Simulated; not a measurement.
# BP (F-43m): Sb_P, q = +1

Wanted: the geometry of Sb_P at charge +1 in BP (F-43m), and the states that it brings. We take a cell of 54 host atoms with 1 P taken out and 1 Sb put in.

Calculated with an electronic-structure code; plane-wave PAW DFT, r2SCAN; relaxation and single points of a defect supercell at fixed charge in a uniform background.

## Step 1: Starting point

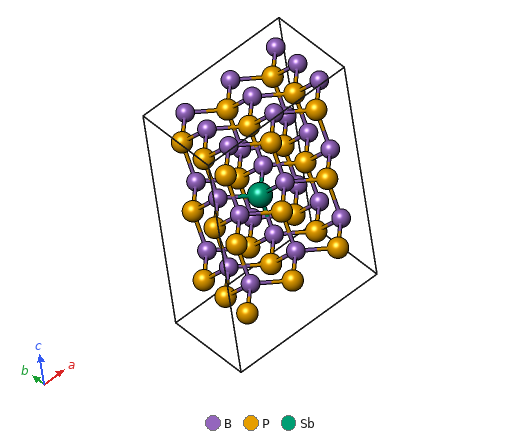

Start, viewed slightly off an axis; boron purple, phosphorus orange, antimony teal.

The cell holds 54 atoms: 27 B, 26 P and 1 Sb. Cell: a = 9.623 Å, b = 9.623 Å, c = 9.623 Å, α = 60.0°, β = 60.0°, γ = 60.0°. It derives from BP (space group F-43m). Nearest the centre at fractional (0.250, 0.583, 0.583): Sb10 at 0.00 Å, B35 at 1.96 Å, B29 at 1.96 Å, B17 at 1.96 Å, B33 at 1.96 Å, P28 at 3.21 Å, P14 at 3.21 Å, P6 at 3.21 Å. The cell carries charge +1.

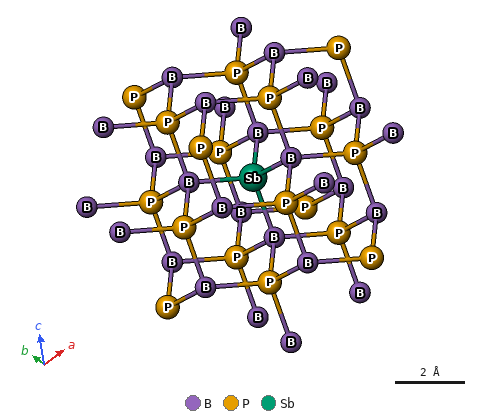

The atoms within 5 Å of the centre.

Coordinates:

```xyz
54
Lattice="0.0000 6.8046 6.8046 6.8046 0.0000 6.8046 6.8046 6.8046 0.0000" Properties=species:S:1:pos:R:3 pbc="T T T"
B     0.0000    0.0000    0.0000
P     3.4023    3.4023    3.4023
B     2.2682    2.2682    0.0000
P     5.6705    5.6705    3.4023
B     4.5364    4.5364    0.0000
P     7.9386    7.9386    3.4023
B     2.2682    0.0000    2.2682
P     5.6705    3.4023    5.6705
B     4.5364    2.2682    2.2682
Sb    7.9386    5.6705    5.6705
B     6.8046    4.5364    2.2682
P    10.2068    7.9386    5.6705
B     4.5364    0.0000    4.5364
P     7.9386    3.4023    7.9386
B     6.8046    2.2682    4.5364
P    10.2068    5.6705    7.9386
B     9.0727    4.5364    4.5364
P    12.4750    7.9386    7.9386
B     0.0000    2.2682    2.2682
P     3.4023    5.6705    5.6705
B     2.2682    4.5364    2.2682
P     5.6705    7.9386    5.6705
B     4.5364    6.8046    2.2682
P     7.9386   10.2068    5.6705
B     2.2682    2.2682    4.5364
P     5.6705    5.6705    7.9386
B     4.5364    4.5364    4.5364
P     7.9386    7.9386    7.9386
B     6.8046    6.8046    4.5364
P    10.2068   10.2068    7.9386
B     4.5364    2.2682    6.8046
P     7.9386    5.6705   10.2068
B     6.8046    4.5364    6.8046
P    10.2068    7.9386   10.2068
B     9.0727    6.8046    6.8046
P    12.4750   10.2068   10.2068
B     0.0000    4.5364    4.5364
P     3.4023    7.9386    7.9386
B     2.2682    6.8046    4.5364
P     5.6705   10.2068    7.9386
B     4.5364    9.0727    4.5364
P     7.9386   12.4750    7.9386
B     2.2682    4.5364    6.8046
P     5.6705    7.9386   10.2068
B     4.5364    6.8046    6.8046
P     7.9386   10.2068   10.2068
B     6.8046    9.0727    6.8046
P    10.2068   12.4750   10.2068
B     4.5364    4.5364    9.0727
P     7.9386    7.9386   12.4750
B     6.8046    6.8046    9.0727
P    10.2068   10.2068   12.4750
B     9.0727    9.0727    9.0727
P    12.4750   12.4750   12.4750
```

Known beforehand: the electronic dielectric constant, 9.31, and the static one, 9.42, computed on the host (DFPT, PBEsol, on the r2SCAN cell), and a cell off the functional's own equilibrium shifts the ionic part.

The cell's shortest repeat is 9.6 Å.

Spin is on, and the cell's moment is fixed at 1 μB.

## Step 2: Relaxation, r2SCAN

Random displacements of about 0.05 Å break the site symmetry at the start, so that the relaxation can reach a distorted minimum if there is one. Forces are taken on a 2×2×2 shifted mesh. The cell holds 1 electron fewer than the neutral one, with a uniform background that keeps it neutral on the whole. The electron count is odd, so at least one spin is unpaired; this run locks the moment at 1 μB.

qp1_M1.relax/input.yaml

```yaml
crystal:
  lattice:
    - [0.0, 2.26818541, 2.26818541]
    - [2.26818541, 0.0, 2.26818541]
    - [2.26818541, 2.26818541, 0.0]
  atoms:
    - { symbol: B, position: [0.0, 0.0, 0.0] }
    - { symbol: P, position: [0.75, 0.75, 0.75] }
  supercell: [3, 3, 3]
  defects: [{ substitution: { at: 9, symbol: Sb } }]
total_charge: 1
basis:
  ecutwfc: 500
  xc_grid: 2
hamiltonian:
  xc: r2scan
  pseudopotentials: { kind: paw, paw: { folder: soft_1 } }
kpoints:
  mp_grid: { grid: [2, 2, 2], shift: [0.5, 0.5, 0.5] }
magnetization:
  spin_polarized: true
  initial_magnetization: 1
  spin_locking: { lock_magnetization: hard }
scf:
  occupations: { method: fixed }
  max_iter: 80
output:
  forces: true
  charged_corrections: { epsilon: 9.31, static_epsilon: 9.42 }
relax:
  f_tol: 0.02
  max_steps: 80
  random_displacement: { amplitude: 0.05, seed: 7624 }
checkpoint:
  write: "../qp1_M1.relax.run"
  compress: false
  write_wavefunctions: true
  write_every: 100000
```

Command:

```
dft run input.yaml --threads 4 --pin off --max-ram 7536MiB --backend cpu --events-out ev --progress --plain --runs-dir out
```

Numbers of over 12 decimals in the logs are rounded to 6 here.

Output:

```text
[... repeated set-up lines and file paths are left out, and long positions are rounded to six places ...]
Warning: This run holds its total moment fixed (magnetization.spin_locking.lock_magnetization: hard) and mixes its density by anderson or broyden (scf.mixing.algorithm, typed or taken by auto). [...]
Engine: dft, aarch64-unknown-linux-gnu
Pseudopotentials: kind: paw
Pseudopotential: B, paw, valence charge 3, recommended cutoff 500 eV (meta_gga), soft_1/B.paw
Pseudopotential: P, paw, valence charge 5, recommended cutoff 500 eV (meta_gga), soft_1/P.paw
Pseudopotential: Sb, paw, valence charge 15, recommended cutoff 500 eV (meta_gga), soft_1/Sb.paw
Functional definition: r2SCAN
  parameter k0 = 0.174
  parameter k1 = 0.065
  parameter a1 = 4.9479
  exchange = r2scan_x(k0 = k0, k1 = k1, a1 = a1)
  correlation = r2scan_c
Crystal: 54 atoms, lattice volume = 630.129 Å³
Basis set: ecut = 500 eV, 16049 PW (Γ), exchange–correlation on 144×144×144 points (8 copies of the dense FFT grid, shifted against one another)
Bands: 167, of which v1, the nominal top of the filled ones, is band 113 counted from 1 (112 counted from 0)
Symmetry: 1 space group operations
k-points: 4 of 8 (time reversal used)
Non-local potential: B, projectors of the file, l = 0: 2, l = 1: 2, l = 2: 1
Non-local potential: P, projectors of the file, l = 0: 2, l = 1: 2, l = 2: 1
Non-local potential: Sb, projectors of the file, l = 0: 2, l = 1: 2, l = 2: 2, l = 3: 1
PAW form: soft (Blöchl's): semilocal exchange-correlation on the pseudo side does not see the compensation charge
PAW frozen core: B, regenerated for the run's functional (the file was generated under x = pbe(κ = 0.804, μ = 0.219515), c = pbe(β = 0.066725))
PAW frozen core: P, regenerated for the run's functional (the file was generated under x = pbe(κ = 0.804, μ = 0.219515), c = pbe(β = 0.066725))
PAW frozen core: Sb, regenerated for the run's functional (the file was generated under x = pbe(κ = 0.804, μ = 0.219515), c = pbe(β = 0.066725))
PAW one-centre angular grid: B, 302 points (default); XC on 223 of its mesh's 2233 points in the sphere
PAW one-centre angular grid: P, 302 points (default); XC on 160 Gauss nodes
PAW one-centre angular grid: Sb, 590 points (default); XC on 160 Gauss nodes
Initial density: superposition of atomic densities (chi_scale 0.1, normalization cell)
Starting moments: Σ|m| = 1 μB on 54 of 54 sites
Initial wavefunctions: pseudopotential atomic-orbital guess
Functional: x = r2scan, c = r2scan; τ floored in thin density (d = 2e-4 eV/Å³)
SCF iter   1: F=—  HF=-30504.220228 eV  |F-HF|=—  |Δ(HF+E_count)|=         —  Δρ=4.38e-2 (↑4.38e-2 ↓4.28e-2)  dr2=5.18e1  dr2_τ=1.47e0  dr2_m=4.24e-3  M=1.000 μB ∫|m|=1.001 μB  β_m=1.20  ethr=3.10e-3  ⟨swp⟩=5.8  Hψ=4762  notcnv=0  defer=390
preconditioner: auto → Resta (q_TF=auto, 2.298 Å⁻¹)  ε∞=4.4  [insulator: Δε(μ)=0.129 eV  Ē_g=11.725 eV  n_scr=136 (ndim 8)  ℏωp=21.7 eV  f_vac=0.000  ε∞_Penn≈4.4]
spin=Collinear: Resta preconditioning applied to the charge; magnetization (m = ρ↑ − ρ↓) channel mixes plain (no charge-response kernel on spin).
SCF iter   2: F=—  HF=-30497.087231 eV  |F-HF|=—  |Δ(HF+E_count)|=    7.13e0  Δρ=2.99e-2 (↑2.99e-2 ↓2.97e-2)  dr2=2.31e1  dr2_τ=4.77e-2  dr2_m=2.03e-4  M=1.000 μB ∫|m|=1.073 μB  β_m=1.20  ethr=3.10e-3  ⟨swp⟩=2.0  Hψ=2257  notcnv=0  defer=402  κ⁻¹=1.0e0(r=1)
SCF iter   3: F=—  HF=-30493.646179 eV  |F-HF|=—  |Δ(HF+E_count)|=    3.44e0  Δρ=1.06e-2 (↑1.05e-2 ↓1.06e-2)  dr2=2.62e0  dr2_τ=9.90e-3  dr2_m=2.71e-4  M=1.000 μB ∫|m|=1.109 μB  β_m=1.20  ethr=3.10e-3  ⟨swp⟩=2.1  Hψ=1867  notcnv=0  defer=406  κ⁻¹=6.2e-2(r=2)
SCF iter   4: F=—  HF=-30493.553849 eV  |F-HF|=—  |Δ(HF+E_count)|=   9.23e-2  Δρ=5.26e-3 (↑5.26e-3 ↓5.22e-3)  dr2=7.24e-1  dr2_τ=2.04e-3  dr2_m=3.76e-5  M=1.000 μB ∫|m|=1.078 μB  β_m=1.20  ethr=1.16e-3  ⟨swp⟩=3.0  Hψ=1626  notcnv=0  defer=417  κ⁻¹=7.0e-3(r=3)
SCF iter   5: F=—  HF=-30493.524326 eV  |F-HF|=—  |Δ(HF+E_count)|=   2.95e-2  Δρ=1.01e-3 (↑9.71e-4 ↓1.01e-3)  dr2=1.87e-2  dr2_τ=4.36e-4  dr2_m=9.22e-5  M=1.000 μB ∫|m|=1.055 μB  β_m=1.20  ethr=3.22e-4  ⟨swp⟩=3.0  Hψ=1843  notcnv=0  defer=417  κ⁻¹=6.0e-5(r=4)
SCF iter   6: F=—  HF=-30493.529478 eV  |F-HF|=—  |Δ(HF+E_count)|=   5.15e-3  Δρ=5.91e-4 (↑5.91e-4 ↓5.63e-4)  dr2=4.10e-3  dr2_τ=1.00e-4  dr2_m=2.73e-5  M=1.000 μB ∫|m|=1.076 μB  β_m=1.20  ethr=8.33e-6  ⟨swp⟩=3.6  Hψ=1710  notcnv=0  defer=420  κ⁻¹=4.1e-5(r=5)
SCF iter   7: F=—  HF=-30493.531587 eV  |F-HF|=—  |Δ(HF+E_count)|=   2.11e-3  Δρ=2.50e-4 (↑2.50e-4 ↓2.35e-4)  dr2=8.26e-4  dr2_τ=1.39e-5  dr2_m=1.13e-5  M=1.000 μB ∫|m|=1.076 μB  β_m=1.20  ethr=1.82e-6  ⟨swp⟩=3.0  Hψ=2212  notcnv=0  defer=420  κ⁻¹=1.0e-5(r=6)
SCF iter   8: F=—  HF=-30493.532033 eV  |F-HF|=—  |Δ(HF+E_count)|=   4.46e-4  Δρ=9.01e-5 (↑8.31e-5 ↓9.01e-5)  dr2=9.78e-5  dr2_τ=1.03e-6  dr2_m=3.65e-6  M=1.000 μB ∫|m|=1.069 μB  β_m=1.20  ethr=3.67e-7  ⟨swp⟩=2.0  Hψ=1601  notcnv=0  defer=420  κ⁻¹=4.2e-6(r=7)
SCF iter   9: F=—  HF=-30493.532105 eV  |F-HF|=—  |Δ(HF+E_count)|=   7.14e-5  Δρ=1.99e-5 (↑1.92e-5 ↓1.99e-5)  dr2=4.66e-6  dr2_τ=2.62e-7  dr2_m=4.33e-7  M=1.000 μB ∫|m|=1.069 μB  β_m=1.20  ethr=4.44e-9  ⟨swp⟩=3.0  Hψ=4676  notcnv=0  κ⁻¹=4.1e-7(r=8)
SCF iter  10: F=-30493.532102 eV  HF=-30493.532104 eV  |F-HF|=2.66e-6  |Δ(HF+E_count)|=   1.90e-7  Δρ=9.95e-6 (↑9.95e-6 ↓9.84e-6)  dr2=1.46e-6  dr2_τ=1.29e-7  dr2_m=1.55e-8  M=1.000 μB ∫|m|=1.069 μB  ethr=2.07e-9  ⟨swp⟩=4.0  Hψ=3200  notcnv=0
SCF 1 converged in 10 iterations: F = -30493.532102 eV  dr2 = 1.46e-6
  greatest PAW one-centre occupation: 0.995 electrons in one spin orbital (limit 2), on the Sb atom at site 9 (counted from 0), in its partial waves of l = 2
relax step   1: F+E_penalty+E_count = -30493.53210167 eV  Δ(F+E_penalty+E_count) = +0.000e0 eV  max|allowed force component| = 4.786e0 eV/Å  Δτ_max = 0.0000 Å  (10 SCF iters, dr2 threshold 1.00e-5 eV, accepted)
[... the SCF cycles and remarks between the steps are left out from here to the last step ...]
relax step   2: F+E_penalty+E_count = -30496.64533283 eV  Δ(F+E_penalty+E_count) = -3.113e0 eV  max|allowed force component| = 9.598e-1 eV/Å  Δτ_max = 0.1933 Å  (8 SCF iters, dr2 threshold 1.00e-4 eV, accepted)
relax step   3: F+E_penalty+E_count = -30497.00499498 eV  Δ(F+E_penalty+E_count) = -3.597e-1 eV  max|allowed force component| = 1.181e-1 eV/Å  Δτ_max = 0.0518 Å  (8 SCF iters, dr2 threshold 5.76e-5 eV, accepted)
relax step   4: F+E_penalty+E_count = -30496.99388251 eV  Δ(F+E_penalty+E_count) = +1.111e-2 eV  max|allowed force component| = 3.695e-1 eV/Å  Δτ_max = 0.0153 Å  (8 SCF iters, dr2 threshold 8.72e-7 eV, rejected (line search))
relax step   5: F+E_penalty+E_count = -30497.00903202 eV  Δ(F+E_penalty+E_count) = -4.037e-3 eV  max|allowed force component| = 2.281e-2 eV/Å  Δτ_max = 0.0075 Å  (9 SCF iters, accepted)
SCF iter   1: F=—  HF=-30497.009254 eV  |F-HF|=—  |Δ(HF+E_count)|=         —  Δρ=3.94e-5 (↑3.94e-5 ↓3.93e-5)  dr2=3.49e-5  dr2_τ=8.69e-6  dr2_m=5.40e-8  M=1.000 μB ∫|m|=1.084 μB  β_m=1.20  ethr=1.75e-7  ⟨swp⟩=5.0  Hψ=2773  notcnv=0  defer=420
SCF iter   2: F=—  HF=-30497.009082 eV  |F-HF|=—  |Δ(HF+E_count)|=   1.72e-4  Δρ=2.80e-5 (↑2.79e-5 ↓2.80e-5)  dr2=1.60e-5  dr2_τ=2.55e-8  dr2_m=1.94e-9  M=1.000 μB ∫|m|=1.084 μB  β_m=1.20  ethr=1.55e-8  ⟨swp⟩=2.0  Hψ=2298  notcnv=0  defer=405  κ⁻¹=1.0e0(r=1)
SCF iter   3: F=—  HF=-30497.009080 eV  |F-HF|=—  |Δ(HF+E_count)|=   1.37e-6  Δρ=1.41e-5 (↑1.41e-5 ↓1.40e-5)  dr2=3.50e-6  dr2_τ=7.73e-9  dr2_m=2.72e-10  M=1.000 μB ∫|m|=1.084 μB  β_m=1.20  ethr=7.10e-9  ⟨swp⟩=3.0  Hψ=1869  notcnv=0  defer=405  κ⁻¹=2.2e-1(r=2)
SCF iter   4: F=—  HF=-30497.009080 eV  |F-HF|=—  |Δ(HF+E_count)|=   5.90e-8  Δρ=4.97e-6 (↑4.97e-6 ↓4.93e-6)  dr2=6.35e-7  dr2_τ=1.05e-9  dr2_m=2.20e-10  M=1.000 μB ∫|m|=1.084 μB  β_m=1.20  ethr=1.55e-9  ⟨swp⟩=2.0  Hψ=1848  notcnv=0  defer=405  κ⁻¹=6.0e-3(r=3)
SCF iter   5: F=—  HF=-30497.009080 eV  |F-HF|=—  |Δ(HF+E_count)|=   6.93e-8  Δρ=1.25e-6 (↑1.19e-6 ↓1.25e-6)  dr2=3.17e-8  dr2_τ=1.01e-10  dr2_m=3.26e-10  M=1.000 μB ∫|m|=1.084 μB  β_m=1.20  ethr=4.44e-11  ⟨swp⟩=3.0  Hψ=4744  notcnv=0  κ⁻¹=2.9e-4(r=4)
SCF iter   6: F=-30497.009080 eV  HF=-30497.009080 eV  |F-HF|=7.49e-10  |Δ(HF+E_count)|=   4.94e-9  Δρ=7.16e-7 (↑7.16e-7 ↓7.14e-7)  dr2=1.10e-8  dr2_τ=4.06e-11  dr2_m=3.13e-11  M=1.000 μB ∫|m|=1.084 μB  ethr=1.41e-11  ⟨swp⟩=3.0  Hψ=3168  notcnv=0
SCF 6 converged in 6 iterations: F = -30497.009080 eV  dr2 = 1.10e-8
relax step   6: F+E_penalty+E_count = -30497.00908027 eV  Δ(F+E_penalty+E_count) = -4.825e-5 eV  max|allowed force component| = 1.208e-2 eV/Å  Δτ_max = 0.0019 Å  (6 SCF iters, accepted)
NSCF: frozen V_eff on 4 k-points
the band table was solved once a step of the walk had ended and its energy, with any forces and stress, was formed, with the checks that follow a solve (8001 applications of the Hamiltonian). They found nothing against the state; [...]
iter 1 solved again at ethr=4.90e-12 eV; its pass at ethr=3.10e-3 eV (dr2=1.10e-8 eV) is discarded
SCF iter   1: F=—  HF=-30497.009080 eV  |F-HF|=—  |Δ(HF+E_count)|=         —  Δρ=7.16e-7 (↑7.16e-7 ↓7.14e-7)  dr2=1.10e-8  dr2_τ=4.06e-11  dr2_m=3.13e-11  M=1.000 μB ∫|m|=1.084 μB  β_m=1.20  ethr=4.90e-12  ⟨swp⟩=1.0  Hψ=3736  notcnv=0
SCF iter   2: F=-30497.009080 eV  HF=-30497.009080 eV  |F-HF|=1.01e-9  |Δ(HF+E_count)|=  8.04e-10  Δρ=5.23e-7 (↑5.23e-7 ↓5.20e-7)  dr2=5.95e-9  dr2_τ=2.14e-11  dr2_m=2.99e-12  M=1.000 μB ∫|m|=1.084 μB  ethr=4.90e-12  ⟨swp⟩=2.0  Hψ=2268  notcnv=0
SCF 7 converged in 2 iterations: F = -30497.009080 eV  dr2 = 5.95e-9
NSCF: frozen V_eff on 4 k-points
the band table was solved once a step of the walk had ended and its energy, with any forces and stress, was formed, with the checks that follow a solve (4957 applications of the Hamiltonian). They found nothing against the state; [...]
SCF converged after 2 iterations
Stability not checked: this state was not tested for a lower state beside it, because the mixer in use, unlike msr1, does not test its closes by its own steps (another_mixer; see scf.mixing.algorithm and scf.lower_state_search)
Magnetization: 1.0000 μB (113.0000 up, 112.0000 down)
Absolute magnetization: 1.0863 μB (∫|ρ↑−ρ↓|, with the PAW one-centre terms)
Spin contamination: 0.0008 ħ² per cell (⟨S²⟩ above its minimum at these occupations)
Per-site moments (μB) at R_I (Å): [(0.011643, 0.807516), (0.00611551, 0.809404), (0.00795886, 0.807336), [... 51 left out ...]
Free energy (F): -30497.009080 eV
Harris-Foulkes:  -30497.009080 eV  (|F-HF|=1.01e-9)
Internal energy: -30497.009080 eV  (E = F + TS)
E sigma→0 (E₀):  -30497.009080 eV
Fermi energy:    9.454152 (↑ 9.403054, ↓ 9.454152) eV
--- Per-component energies (eV) ---
  E_band       = 371.778305
  E_kinetic    = 3350.342390
  E_local      = -3528.116315  (includes V_loc(G=0)·N_el)
  E_nonlocal   = 1410.191976
  E_hartree    = 1305.777600
  E_xc         = -2756.552609
  E_vxc        = -2963.068688  (∫ρ·V_xc dr)
  E_paw        = -21436.586623  (= ΣΔE_a)
  E_vpaw       = -644.538992  (= ΣTr[D̂ρ^β])
  E_aug_tail   = 0.000048  (compensation charges beyond the density's cutoff)
  E_vtau       = 135.412899  (kinetic-family band-sum trace: ∫τ·v_τ [+ j·A + Jᵃ·Aᵃ] dr)
  E_ewald      = -8839.711767
  E_core_change = -2.353781  (= ΣΔE_core)
  E_smearing   = -0.000000  (= −TS)
  E_closure    = 0.000000  (closes the sum)
  E_deformation_potential = 16.580017  (in the stress; not in F)
  Σ components = -30497.009080   (vs F -30497.009080, Δ=0.00e0)
--- Forces (eV/Å), atoms counted from 1 ---
  atom   1  B     -0.00030412     0.00046138     0.00056338
  atom   2  P     -0.00131931     0.00142835    -0.00069417
  [... 5 atoms left out ...]
  atom   8  P     -0.00280041    -0.00116465     0.00064653
  [... 1 atom left out ...]
  atom  10  Sb     0.00018733     0.01205900    -0.00104452
  [... 3 atoms left out ...]
  atom  14  P     -0.00120317    -0.00169295     0.00264330
  [... 1 atom left out ...]
  atom  16  P      0.00241869     0.00314248     0.00238424
  atom  17  B     -0.00027908    -0.00147172     0.00063575
  [... 4 atoms left out ...]
  atom  22  P      0.00195930     0.00080342    -0.00028946
  [... 3 atoms left out ...]
  atom  26  P      0.00126900     0.00168087    -0.00079599
  [... 2 atoms left out ...]
  atom  29  B     -0.00220972    -0.00068490    -0.00003616
  [... 3 atoms left out ...]
  atom  33  B      0.00008560    -0.00219893     0.00041575
  [... 1 atom left out ...]
  atom  35  B      0.00078901    -0.00072610     0.00039281
  [... 19 atoms left out ...]
  max |Σ_I F_I| component: 7.45e-3 eV/Å
--- Charged-cell corrections in eV (Makov–Payne, q = +1.000 e, ε = 9.420) ---
  F (periodic)     = -30497.009080  (uncorrected; the corrections below are reported, never added to it)
  E_corr1          = +0.257494  (monopole, q²α_M/2εL)
  F Makov-Payne    = -30496.751586  (F + E_corr1; no measured alignment; for a localised charge, not one spread in a band: unchecked)
  no potential alignment in this run, which stands beside a crystal: run the host's input off dft write-host-input, and read the two finished runs by dft place-levels (neither reads a slab, a wire or a sheet, whose cell leaves a vacuum)
--- Band table (eV; the first three rows and the last of 8) ---
  k-point 0 ↑: bands = ["-19.9753", "-19.9696", "-19.9495", "-19.8963", [... 159 left out ...] "15.6440", "15.9812", "16.0305", "16.0363"]
  k-point 1 ↑: bands = ["-19.9753", "-19.9696", "-19.9495", "-19.8963", [... 159 left out ...] "15.8411", "16.0454", "16.0558", "16.1131"]
  [... further k-points left out ...]
--- Relaxed structure (6 steps of the walk, 5 accepted, 0 SCFs on fresh bases) ---
  F+E_penalty+E_count = -30497.00908027 eV   max|allowed force component| = 1.208e-2 eV/Å
  atoms:
    - { symbol: B, position: [-0.001034, 0.001285, 0.000495] }
    - { symbol: P, position: [0.249316, 0.251593, 0.250524] }
    [... 5 atoms left out ...]
    - { symbol: P, position: [0.249781, 0.585525, 0.246937] }
    [... 1 atom left out ...]
    - { symbol: Sb, position: [0.249300, 0.585140, 0.583829] }
    [... 3 atoms left out ...]
    - { symbol: P, position: [0.249535, 0.920720, 0.247609] }
    [... 1 atom left out ...]
    - { symbol: P, position: [0.249894, 0.920565, 0.584421] }
    - { symbol: B, position: [-0.024718, 0.675251, 0.675016] }
    [... 4 atoms left out ...]
    - { symbol: P, position: [0.585120, 0.248780, 0.583996] }
    [... 3 atoms left out ...]
    - { symbol: P, position: [0.585045, 0.585449, 0.247216] }
    [... 2 atoms left out ...]
    - { symbol: B, position: [0.340453, 0.309916, 0.675082] }
    [... 3 atoms left out ...]
    - { symbol: B, position: [0.340387, 0.675241, 0.309938] }
    [... 1 atom left out ...]
    - { symbol: B, position: [0.340166, 0.675218, 0.674761] }
    [... 19 atoms left out ...]
```

It took 7.3 min on 4 threads of Arm Neoverse V1, shared host; peak memory 3.7 GiB; 28 min of CPU time.

[end of part 1 of 2]

[Logs are printed without paths, hosts, clocks, repeated set-up lines and the standing remarks that a program may print on its own settings, such as how far it seeks lower states.]

[Hosts, paths, dates, database ids (printed as entryN), source tags and the programs' standing remarks are cut or masked in the printed files.]

[A defect's name tells the site on which it was built; relaxed atoms can leave that site.]

[For some hosts the program warned that the k-mesh of the response run may be too coarse for force constants and the static dielectric constant; such warnings are not shown here.]
